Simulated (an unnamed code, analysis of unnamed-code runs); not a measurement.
**H_i (6-fold void) in AlH3 (R-3c), charge 0**

How does the lattice of AlH3 (R-3c) respond to H_i (6-fold void) at charge 0, and which states lie at the filling edge? The model is a cell of 64 host atoms with 1 H put in.

Program: the unnamed code. Level of theory: plane-wave PAW DFT, r2SCAN; relaxation and single points of a defect supercell. Results are calculated unless marked as measured.

### 1. The structure

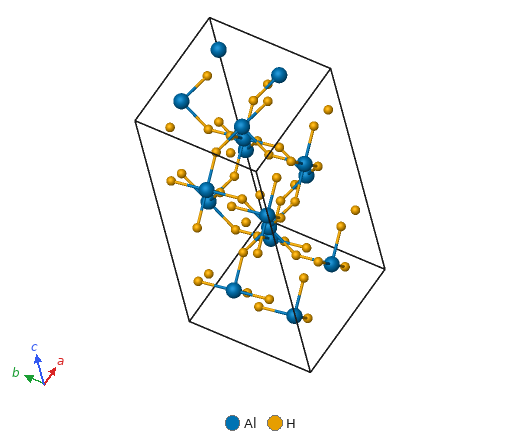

The cell as given, slightly off an axis (aluminium blue, hydrogen orange). Bonds to atoms that aren't drawn are left out.

The cell holds 65 atoms: 16 Al and 49 H. Cell: a = 9.361 Å, b = 9.361 Å, c = 9.361 Å, α = 56.5°, β = 56.5°, γ = 56.5°. It derives from AlH3 (space group R-3c). Nearest the centre at fractional (0.091, 0.091, 0.091): H65 at 0.00 Å, H16 at 1.81 Å, H36 at 1.81 Å, H19 at 1.81 Å, H37 at 1.84 Å, H22 at 1.84 Å, H15 at 1.84 Å, Al2 at 2.13 Å.

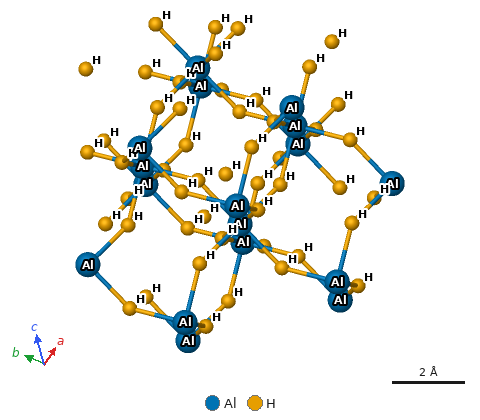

The atoms within 5 Å of the centre. Bonds to atoms that aren't drawn are left out.

The host's dielectric constants go in as inputs: (5.03, 5.03, 5.22) for the electrons alone, (11.55, 11.55, 14.49) with the ions, computed on the host (DFPT, PBEsol, on the LDA cell), and a cell off the functional's own equilibrium shifts the ionic part.

The cell's shortest repeat is 8.9 Å.

The total moment is held at 1 μB.

### 2. Geometry, r2SCAN

Random displacements of about 0.05 Å break the site symmetry at the start, so that the relaxation can reach a distorted minimum if there is one. Forces are taken at the zone centre alone. The electron count is odd, so at least one spin is unpaired; this run locks the moment at 1 μB.

Contents of q0_M1.relax_smeared/input.yaml:

```yaml
crystal:
  lattice:
    - [4.43078852, 2.55811698, 7.83939977]
    - [-4.43078852, 2.55811698, 7.83939977]
    - [0.0, -5.11623385, 7.8393998]
  atoms:
    - { symbol: Al, position: [0.25, 0.25, 0.25] }
    - { symbol: Al, position: [0.0, 0.0, 0.0] }
    - { symbol: H, position: [0.18873475, 0.375, 0.06126525] }
    - { symbol: H, position: [0.375, 0.06126525, 0.18873475] }
    - { symbol: H, position: [0.43873475, 0.31126525, 0.125] }
    - { symbol: H, position: [0.125, 0.43873475, 0.31126525] }
    - { symbol: H, position: [0.31126525, 0.125, 0.43873475] }
    - { symbol: H, position: [0.06126525, 0.18873475, 0.375] }
    - { symbol: Al, position: [0.25, 0.25, 0.75] }
    - { symbol: Al, position: [0.0, 0.0, 0.5] }
    - { symbol: H, position: [0.18873475, 0.375, 0.56126525] }
    - { symbol: H, position: [0.375, 0.06126525, 0.68873475] }
    - { symbol: H, position: [0.43873475, 0.31126525, 0.625] }
    - { symbol: H, position: [0.125, 0.43873475, 0.81126525] }
    - { symbol: H, position: [0.31126525, 0.125, 0.93873475] }
    - { symbol: H, position: [0.06126525, 0.18873475, 0.875] }
    - { symbol: Al, position: [0.25, 0.75, 0.25] }
    - { symbol: Al, position: [0.0, 0.5, 0.0] }
    - { symbol: H, position: [0.18873475, 0.875, 0.06126525] }
    - { symbol: H, position: [0.375, 0.56126525, 0.18873475] }
    - { symbol: H, position: [0.43873475, 0.81126525, 0.125] }
    - { symbol: H, position: [0.125, 0.93873475, 0.31126525] }
    - { symbol: H, position: [0.31126525, 0.625, 0.43873475] }
    - { symbol: H, position: [0.06126525, 0.68873475, 0.375] }
    - { symbol: Al, position: [0.25, 0.75, 0.75] }
    - { symbol: Al, position: [0.0, 0.5, 0.5] }
    - { symbol: H, position: [0.18873475, 0.875, 0.56126525] }
    - { symbol: H, position: [0.375, 0.56126525, 0.68873475] }
    - { symbol: H, position: [0.43873475, 0.81126525, 0.625] }
    - { symbol: H, position: [0.125, 0.93873475, 0.81126525] }
    - { symbol: H, position: [0.31126525, 0.625, 0.93873475] }
    - { symbol: H, position: [0.06126525, 0.68873475, 0.875] }
    - { symbol: Al, position: [0.75, 0.25, 0.25] }
    - { symbol: Al, position: [0.5, 0.0, 0.0] }
    - { symbol: H, position: [0.68873475, 0.375, 0.06126525] }
    - { symbol: H, position: [0.875, 0.06126525, 0.18873475] }
    - { symbol: H, position: [0.93873475, 0.31126525, 0.125] }
    - { symbol: H, position: [0.625, 0.43873475, 0.31126525] }
    - { symbol: H, position: [0.81126525, 0.125, 0.43873475] }
    - { symbol: H, position: [0.56126525, 0.18873475, 0.375] }
    - { symbol: Al, position: [0.75, 0.25, 0.75] }
    - { symbol: Al, position: [0.5, 0.0, 0.5] }
    - { symbol: H, position: [0.68873475, 0.375, 0.56126525] }
    - { symbol: H, position: [0.875, 0.06126525, 0.68873475] }
    - { symbol: H, position: [0.93873475, 0.31126525, 0.625] }
    - { symbol: H, position: [0.625, 0.43873475, 0.81126525] }
    - { symbol: H, position: [0.81126525, 0.125, 0.93873475] }
    - { symbol: H, position: [0.56126525, 0.18873475, 0.875] }
    - { symbol: Al, position: [0.75, 0.75, 0.25] }
    - { symbol: Al, position: [0.5, 0.5, 0.0] }
    - { symbol: H, position: [0.68873475, 0.875, 0.06126525] }
    - { symbol: H, position: [0.875, 0.56126525, 0.18873475] }
    - { symbol: H, position: [0.93873475, 0.81126525, 0.125] }
    - { symbol: H, position: [0.625, 0.93873475, 0.31126525] }
    - { symbol: H, position: [0.81126525, 0.625, 0.43873475] }
    - { symbol: H, position: [0.56126525, 0.68873475, 0.375] }
    - { symbol: Al, position: [0.75, 0.75, 0.75] }
    - { symbol: Al, position: [0.5, 0.5, 0.5] }
    - { symbol: H, position: [0.68873475, 0.875, 0.56126525] }
    - { symbol: H, position: [0.875, 0.56126525, 0.68873475] }
    - { symbol: H, position: [0.93873475, 0.81126525, 0.625] }
    - { symbol: H, position: [0.625, 0.93873475, 0.81126525] }
    - { symbol: H, position: [0.81126525, 0.625, 0.93873475] }
    - { symbol: H, position: [0.56126525, 0.68873475, 0.875] }
    - { symbol: H, position: [0.090567, 0.090567, 0.090567] }
  host:
    repeats: [2, 2, 2]
    atoms:
      - { symbol: Al, position: [0.5, 0.5, 0.5] }
      - { symbol: Al, position: [0.0, 0.0, 0.0] }
      # ... 6 more atoms of the perfect host
basis:
  ecutwfc: 500
  xc_grid: 2
hamiltonian:
  xc: r2scan
  pseudopotentials: { kind: paw, paw: { folder: soft_1 } }
kpoints:
  mp_grid: { grid: [1, 1, 1] }
magnetization:
  spin_polarized: true
  initial_magnetization: 1
  spin_locking: { lock_magnetization: hard }
scf:
  occupations: { method: fermi_dirac, width: 0.01 }
  max_iter: 100
output:
  forces: true
  charged_corrections:
    epsilon: [5.03, 5.03, 5.22]
    static_epsilon: [11.55, 11.55, 14.49]
    defect_position: [0.090567, 0.090567, 0.090567]
relax:
  f_tol: 0.01
  max_steps: 80
  random_displacement: { amplitude: 0.05, seed: 4515 }
checkpoint:
  write: "../q0_M1.relax_smeared.run"
  compress: false
  write_wavefunctions: true
  write_every: 100000
```

Command:

```bash
$ dft run input.yaml --threads 4 --pin off --max-ram 7536MiB --backend cpu --events-out ev --progress --plain --runs-dir out
```

Numbers of over 12 decimals in the logs are rounded to 6 here.

What it wrote:

```text
[... repeated set-up lines and file paths are left out, and long positions are rounded to six places ...]
Warning: This run holds its total moment fixed (magnetization.spin_locking.lock_magnetization: hard) and mixes its density by anderson or broyden (scf.mixing.algorithm, typed or taken by auto). [...]
Engine: dft, aarch64-unknown-linux-gnu
Pseudopotentials: kind: paw
Pseudopotential: Al, paw, valence charge 3, recommended cutoff 500 eV (meta_gga), soft_1/Al.paw
Pseudopotential: H, paw, valence charge 1, recommended cutoff 500 eV (meta_gga), soft_1/H.paw
Functional definition: r2SCAN
  parameter k0 = 0.174
  parameter k1 = 0.065
  parameter a1 = 4.9479
  exchange = r2scan_x(k0 = k0, k1 = k1, a1 = a1)
  correlation = r2scan_c
Crystal: 65 atoms, lattice volume = 533.133 Å³
Basis set: ecut = 500 eV, 13517 PW (Γ), exchange–correlation on 144×144×144 points (8 copies of the dense FFT grid, shifted against one another)
Bands: 114, of which v1, the nominal top of the filled ones, is band 49 counted from 1 (48 counted from 0)
Symmetry: 1 space group operations
k-points: 1
Non-local potential: Al, projectors of the file, l = 0: 2, l = 1: 2, l = 2: 1
Non-local potential: H, projectors of the file, l = 0: 2, l = 1: 1
PAW form: soft (Blöchl's): semilocal exchange-correlation on the pseudo side does not see the compensation charge
PAW frozen core: Al, regenerated for the run's functional (the file was generated under x = pbe(κ = 0.804, μ = 0.219515), c = pbe(β = 0.066725))
PAW one-centre angular grid: Al, 302 points (default); XC on 160 Gauss nodes
PAW one-centre angular grid: H, 302 points (default); XC on 160 Gauss nodes
Initial density: superposition of atomic densities (chi_scale 0.1, normalization cell, long waves kept (reshape's long-wave potential 0.02 eV rms))
Starting moments: Σ|m| = 1 μB on 65 of 65 sites
Initial wavefunctions: pseudopotential atomic-orbital guess
Functional: x = r2scan, c = r2scan; τ floored in thin density (d = 2e-4 eV/Å³)
SCF iter   1: F=—  HF=-9431.299551 eV  |F-HF|=—  |Δ(HF+E_count)|=         —  Δρ=4.67e-2 (↑4.61e-2 ↓4.67e-2)  dr2=3.36e1  dr2_τ=8.58e-2  dr2_m=1.58e-1  M=1.000 μB ∫|m|=1.024 μB  β_m=1.20  ethr=3.10e-3  ⟨swp⟩=6.0  Hψ=1148  notcnv=0  defer=60
preconditioner: auto → Resta (q_TF=auto, 2.054 Å⁻¹)  ε∞=2.6  [insulator: Δε(μ)=0.739 eV  Ē_g=12.617 eV  σ=0.010 eV  W_gap=1.00  n_scr=70 (ndim 8)  ℏωp=15.8 eV  f_vac=0.000  D(μ)=0.00/eV (n_scr^D=0)  ε∞_Penn≈2.6]
spin=Collinear: Resta preconditioning applied to the charge; magnetization (m = ρ↑ − ρ↓) channel mixes plain (no charge-response kernel on spin).
SCF iter   2: F=—  HF=-9429.514087 eV  |F-HF|=—  |Δ(HF+E_count)|=    1.79e0  Δρ=3.31e-2 (↑3.29e-2 ↓3.31e-2)  dr2=1.77e1  dr2_τ=8.89e-2  dr2_m=9.82e-3  M=1.000 μB ∫|m|=1.150 μB  β_m=1.20  ethr=3.10e-3  ⟨swp⟩=2.5  Hψ=375  notcnv=0  defer=116  κ⁻¹=1.0e0(r=1)
SCF iter   3: F=—  HF=-9427.233492 eV  |F-HF|=—  |Δ(HF+E_count)|=    2.28e0  Δρ=4.91e-3 (↑4.35e-3 ↓4.91e-3)  dr2=1.37e-1  dr2_τ=7.24e-1  dr2_m=2.99e-2  M=1.000 μB ∫|m|=1.266 μB  β_m=1.20  ethr=3.10e-3  ⟨swp⟩=2.5  Hψ=307  notcnv=0  defer=116  κ⁻¹=5.1e-3(r=2)
SCF iter   4: F=—  HF=-9427.606786 eV  |F-HF|=—  |Δ(HF+E_count)|=   3.73e-1  Δρ=3.11e-3 (↑2.90e-3 ↓3.11e-3)  dr2=8.23e-2  dr2_τ=2.49e-3  dr2_m=1.81e-3  M=1.000 μB ∫|m|=1.192 μB  β_m=1.20  ethr=1.41e-4  ⟨swp⟩=2.5  Hψ=376  notcnv=0  defer=117  κ⁻¹=2.1e-3(r=3)
SCF iter   5: F=—  HF=-9427.693771 eV  |F-HF|=—  |Δ(HF+E_count)|=   8.70e-2  Δρ=1.87e-3 (↑1.87e-3 ↓1.81e-3)  dr2=3.25e-2  dr2_τ=9.73e-4  dr2_m=3.16e-5  M=1.000 μB ∫|m|=1.167 μB  β_m=1.20  ethr=8.49e-5  ⟨swp⟩=3.0  Hψ=223  notcnv=0  defer=117  κ⁻¹=6.6e-4(r=4)
SCF iter   6: F=—  HF=-9427.721313 eV  |F-HF|=—  |Δ(HF+E_count)|=   2.75e-2  Δρ=4.59e-4 (↑4.59e-4 ↓4.22e-4)  dr2=2.15e-3  dr2_τ=4.49e-5  dr2_m=1.41e-4  M=1.000 μB ∫|m|=1.166 μB  β_m=1.20  ethr=3.36e-5  ⟨swp⟩=2.5  Hψ=221  notcnv=0  defer=117  κ⁻¹=1.3e-4(r=5)
SCF iter   7: F=—  HF=-9427.722603 eV  |F-HF|=—  |Δ(HF+E_count)|=   1.29e-3  Δρ=1.34e-4 (↑1.34e-4 ↓1.09e-4)  dr2=3.19e-4  dr2_τ=2.41e-6  dr2_m=8.53e-6  M=1.000 μB ∫|m|=1.166 μB  β_m=1.20  ethr=2.21e-6  ⟨swp⟩=3.0  Hψ=282  notcnv=0  defer=117  κ⁻¹=8.8e-6(r=6)
SCF iter   8: F=—  HF=-9427.722734 eV  |F-HF|=—  |Δ(HF+E_count)|=   1.31e-4  Δρ=8.50e-5 (↑6.85e-5 ↓8.50e-5)  dr2=9.75e-5  dr2_τ=9.39e-7  dr2_m=2.58e-6  M=1.000 μB ∫|m|=1.164 μB  β_m=1.20  ethr=3.29e-7  ⟨swp⟩=2.0  Hψ=209  notcnv=0  defer=117  κ⁻¹=3.6e-6(r=7)
SCF iter   9: F=—  HF=-9427.722829 eV  |F-HF|=—  |Δ(HF+E_count)|=   9.44e-5  Δρ=2.89e-5 (↑2.89e-5 ↓2.81e-5)  dr2=1.14e-5  dr2_τ=1.49e-7  dr2_m=2.99e-7  M=1.000 μB ∫|m|=1.164 μB  β_m=1.20  ethr=1.01e-7  ⟨swp⟩=2.0  Hψ=198  notcnv=0  defer=117  κ⁻¹=1.9e-7(r=8)
SCF iter  10: F=—  HF=-9427.722837 eV  |F-HF|=—  |Δ(HF+E_count)|=   8.59e-6  Δρ=1.60e-5 (↑1.45e-5 ↓1.60e-5)  dr2=2.76e-6  dr2_τ=4.10e-8  dr2_m=2.17e-7  M=1.000 μB ∫|m|=1.164 μB  β_m=1.20  ethr=2.58e-9  ⟨swp⟩=4.0  Hψ=474  notcnv=0  κ⁻¹=9.8e-8(r=8)
SCF iter  11: F=—  HF=-9427.722838 eV  |F-HF|=—  |Δ(HF+E_count)|=   7.26e-7  Δρ=4.94e-6 (↑4.94e-6 ↓4.35e-6)  dr2=2.13e-7  dr2_τ=3.72e-9  dr2_m=3.01e-8  M=1.000 μB ∫|m|=1.164 μB  β_m=1.20  ethr=2.58e-9  ⟨swp⟩=3.0  Hψ=430  notcnv=0  κ⁻¹=2.9e-6(r=8)
[...]
relax step  19: F+E_penalty+E_count = -9429.40947915 eV  Δ(F+E_penalty+E_count) = -2.173e-2 eV  max|allowed force component| = 3.466e-1 eV/Å  Δτ_max = 0.2000 Å  (8 SCF iters, dr2 threshold 8.83e-6 eV, accepted)
relax step  20: F+E_penalty+E_count = -9429.45108759 eV  Δ(F+E_penalty+E_count) = -4.161e-2 eV  max|allowed force component| = 2.188e-1 eV/Å  Δτ_max = 0.1933 Å  (8 SCF iters, dr2 threshold 1.17e-5 eV, accepted)
relax step  21: F+E_penalty+E_count = -9429.45044715 eV  Δ(F+E_penalty+E_count) = +6.404e-4 eV  max|allowed force component| = 8.910e-2 eV/Å  Δτ_max = 0.0254 Å  (6 SCF iters, dr2 threshold 1.91e-5 eV, rejected (line search))
relax step  22: F+E_penalty+E_count = -9429.45398685 eV  Δ(F+E_penalty+E_count) = -2.899e-3 eV  max|allowed force component| = 1.548e-2 eV/Å  Δτ_max = 0.0124 Å  (8 SCF iters, accepted)
relax step  23: F+E_penalty+E_count = -9429.45431652 eV  Δ(F+E_penalty+E_count) = -3.297e-4 eV  max|allowed force component| = 1.081e-2 eV/Å  Δτ_max = 0.0120 Å  (8 SCF iters, accepted)
[...]
relax step  24: F+E_penalty+E_count = -9429.45442236 eV  Δ(F+E_penalty+E_count) = -1.058e-4 eV  max|allowed force component| = 1.959e-3 eV/Å  Δτ_max = 0.0043 Å  (6 SCF iters, accepted)
NSCF: frozen V_eff on 1 k-points
the band table was solved once a step of the walk had ended and its energy, with any forces and stress, was formed, with the checks that follow a solve (1396 applications of the Hamiltonian). They found nothing against the state; [...]
iter 1 solved again at ethr=8.70e-12 eV; its pass at ethr=3.10e-3 eV (dr2=8.44e-9 eV) is discarded
SCF iter   1: F=—  HF=-9429.454422 eV  |F-HF|=—  |Δ(HF+E_count)|=         —  Δρ=7.39e-7 (↑7.18e-7 ↓7.39e-7)  dr2=8.43e-9  dr2_τ=7.77e-11  dr2_m=7.04e-11  M=1.000 μB ∫|m|=1.222 μB  β_m=1.20  ethr=8.70e-12  ⟨swp⟩=1.0  Hψ=640  notcnv=0
SCF iter   2: F=-9429.454422 eV  HF=-9429.454422 eV  |F-HF|=3.76e-9  |Δ(HF+E_count)|=   3.49e-9  Δρ=5.39e-7 (↑5.39e-7 ↓5.28e-7)  dr2=4.48e-9  dr2_τ=3.88e-11  dr2_m=3.54e-12  M=1.000 μB ∫|m|=1.222 μB  ethr=8.69e-12  ⟨swp⟩=2.0  Hψ=333  notcnv=0
SCF 25 converged in 2 iterations: F = -9429.454422 eV  dr2 = 4.48e-9
NSCF: frozen V_eff on 1 k-points
the band table was solved once a step of the walk had ended and its energy, with any forces and stress, was formed, with the checks that follow a solve (891 applications of the Hamiltonian). They found nothing against the state; [...]
SCF converged after 2 iterations
Stability not checked: this state was not tested for a lower state beside it, because the mixer in use, unlike msr1, does not test its closes by its own steps (another_mixer; see scf.mixing.algorithm and scf.lower_state_search)
Magnetization: 1.0000 μB (49.0000 up, 48.0000 down)
Absolute magnetization: 1.2224 μB (∫|ρ↑−ρ↓|, with the PAW one-centre terms)
Spin contamination: 0.0015 ħ² per cell (⟨S²⟩ above its minimum at these occupations)
Per-site moments (μB) at R_I (Å): [(0.014634, 0.704114), (0.014635, 0.704116), (0.000336913, 0.702459), [... 62 left out ...]
Free energy (F): -9429.454422 eV
Harris-Foulkes:  -9429.454422 eV  (|F-HF|=3.76e-9)
Internal energy: -9429.454422 eV  (E = F + TS)
E sigma→0 (E₀):  -9429.454422 eV
Fermi energy:    3.926795 (↑ 4.545304, ↓ 2.487068) eV
--- Per-component energies (eV) ---
  E_band       = -224.561841
  E_kinetic    = 1082.146275
  E_local      = -686.314010  (includes V_loc(G=0)·N_el)
  E_nonlocal   = 171.259956
  E_hartree    = 196.800721
  E_xc         = -1020.106183
  E_vxc        = -1137.700789  (∫ρ·V_xc dr)
  E_paw        = -7629.232368  (= ΣΔE_a)
  E_vpaw       = -94.330634  (= ΣTr[D̂ρ^β])
  E_aug_tail   = -0.004154  (compensation charges beyond the density's cutoff)
  E_vtau       = 46.780068  (kinetic-family band-sum trace: ∫τ·v_τ [+ j·A + Jᵃ·Aᵃ] dr)
  E_ewald      = -1543.042930
  E_core_change = -0.961729  (= ΣΔE_core)
  E_smearing   = -0.000000  (= −TS)
  E_closure    = -0.000000  (closes the sum)
  Σ components = -9429.454422   (vs F -9429.454422, Δ=0.00e0)
--- Forces (eV/Å), atoms counted from 1 ---
  atom   1  Al    -0.00033149     0.00059565     0.00000774
  atom   2  Al    -0.00024365    -0.00128616     0.00015289
  [... 6 atoms left out ...]
  atom   9  Al     0.00082925     0.00098408     0.00007773
  [... 5 atoms left out ...]
  atom  15  H      0.00070251     0.00044311     0.00013552
  atom  16  H     -0.00111737    -0.00096396     0.00050809
  atom  17  Al    -0.00064546    -0.00023429     0.00000053
  [... 1 atom left out ...]
  atom  19  H     -0.00015932     0.00028801    -0.00042206
  [... 2 atoms left out ...]
  atom  22  H      0.00064749    -0.00010699    -0.00028364
  [... 13 atoms left out ...]
  atom  36  H      0.00092611     0.00035707    -0.00000946
  atom  37  H      0.00036043    -0.00195697     0.00062192
  [... 27 atoms left out ...]
  atom  65  H      0.00090166     0.00188792    -0.00058064
  max |Σ_I F_I| component: 1.45e-4 eV/Å
--- Band table (eV) ---
  k-point 0 ↑: bands = ["-8.2725", "-6.9544", "-6.0145", "-5.7477", [... 106 left out ...] "13.2088", "13.5608", "13.7063", "13.8378"]
  k-point 0 ↓: bands = ["-8.1994", "-6.8924", "-5.9530", "-5.6803", [... 106 left out ...] "13.2426", "13.5917", "13.7296", "13.9117"]
--- Relaxed structure (24 steps of the walk, 21 accepted, 0 SCFs on fresh bases) ---
  F+E_penalty+E_count = -9429.45442236 eV   max|allowed force component| = 1.959e-3 eV/Å
  atoms:
    - { symbol: Al, position: [0.252055, 0.248353, 0.249177] }
    - { symbol: Al, position: [0.001222, -0.002489, -0.001917] }
    [... 6 atoms left out ...]
    - { symbol: Al, position: [0.253636, 0.246169, 0.747777] }
    [... 5 atoms left out ...]
    - { symbol: H, position: [0.309877, 0.125100, 0.939548] }
    - { symbol: H, position: [0.055983, 0.192554, 0.881816] }
    - { symbol: Al, position: [0.251683, 0.747434, 0.249022] }
    [... 1 atom left out ...]
    - { symbol: H, position: [0.190896, 0.874901, 0.058260] }
    [... 2 atoms left out ...]
    - { symbol: H, position: [0.124467, 0.939642, 0.307770] }
    [... 13 atoms left out ...]
    - { symbol: H, position: [0.867936, 0.058104, 0.193776] }
    - { symbol: H, position: [0.981834, 0.265988, 0.083544] }
    [... 27 atoms left out ...]
    - { symbol: H, position: [-0.016445, 0.267756, 0.163778] }
```

Run time: 5.3 min. Hardware: 4 threads of Arm Neoverse V1, shared host; peak memory 1.1 GiB.

[end of part 1 of 2]

[Logs are printed without paths, hosts, clocks, repeated set-up lines and the standing remarks that a program may print on its own settings, such as how far it seeks lower states.]

[Hosts, paths, dates, database ids (printed as entryN), source tags and the programs' standing remarks are cut or masked in the printed files.]

[A defect's name tells the site on which it was built; relaxed atoms can leave that site.]

[For some hosts the program warned that the k-mesh of the response run may be too coarse for force constants and the static dielectric constant; such warnings are not shown here.]
